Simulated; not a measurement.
# The crystal structure of TiRh

TiRh in the orthorhombic space group Cmcm, a = 5.870 Å, b = 9.096 Å and c = 4.344 Å. The picture shows the structure after relaxing cell and atoms with PBEsol.

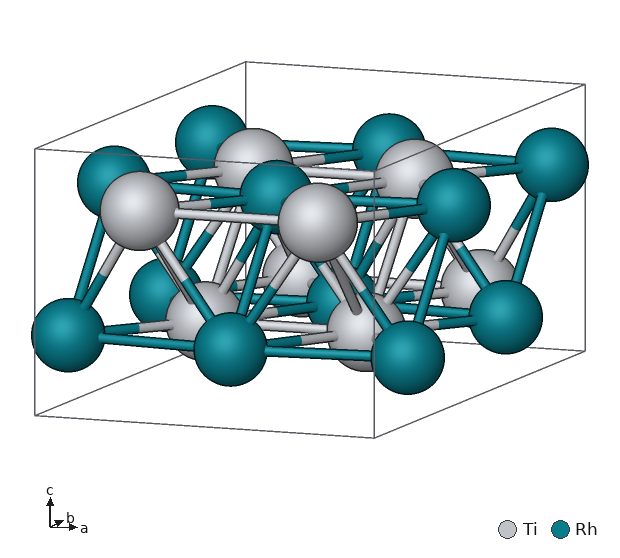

Thin lines mark the conventional cell.

Each Ti has eight Rh and six Ti neighbours, 2.58–3.29 Å away. Of the 8 Rh atoms in the cell, 4 have eight Ti and four Rh neighbours, six at 2.58–2.61 Å and six at 2.85–2.95 Å. The other 4 have eight Ti neighbours, 2.66–2.76 Å away, at the corners of a cube.

With 8 formula units in a cell of 232.0 Å³ the density is 8.64 g/cm³. Whether TiRh takes this structure at room conditions isn't tested here.

Measured cost: 80 s on 4 threads of Intel Xeon 6975P-C (Granite Rapids), shared host (cell relaxation, PBEsol, TiRh, 8 atoms, k-mesh 8×8×8, cutoff 420 eV).
